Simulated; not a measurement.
# LaRh₃B₂: phonon dispersion

LaRh₃B₂ in the hexagonal space group P6/mmm; a = 5.438 Å and c = 3.127 Å. The phonons were computed with PBEsol by density-functional perturbation theory on 3 × 3 × 4 wavevectors, at the computed lattice constants. The density of states beside it is slightly smoothed. Dots mark the points of the path between which the lines are smooth curves.

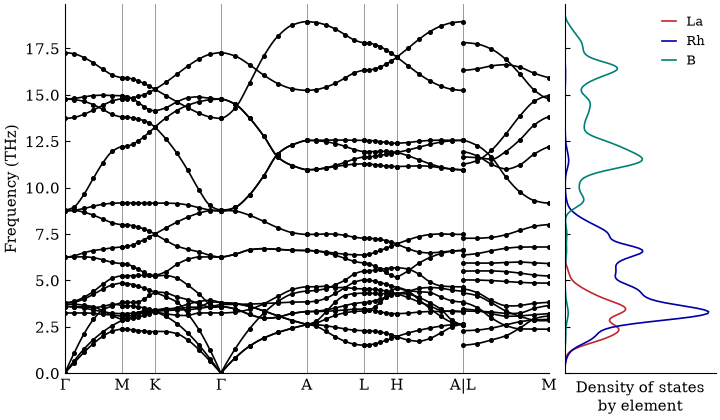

On the lines shown the spectrum ends at 18.94 THz, at A. Along Γ–A, for example, the two lowest branches coincide: they are the transverse acoustic pair, which reaches 2.62 THz at A. At 300 K the thermal energy kT corresponds to 6.25 THz; the harmonic heat capacity then reaches 87 % of the classical 3R per mole of atoms. The zero-point energy comes to 45 meV per atom.

Run time: 2.1 min on 1 × NVIDIA GB200 with 16 threads of Arm Neoverse V2, shared host (DFPT phonons and electron-phonon coupling, PBEsol, LaB2Rh3, 6 atoms, k-mesh 9×9×12, cutoff 420 eV, q-mesh 3×3×4, dense mesh 12×12×16).
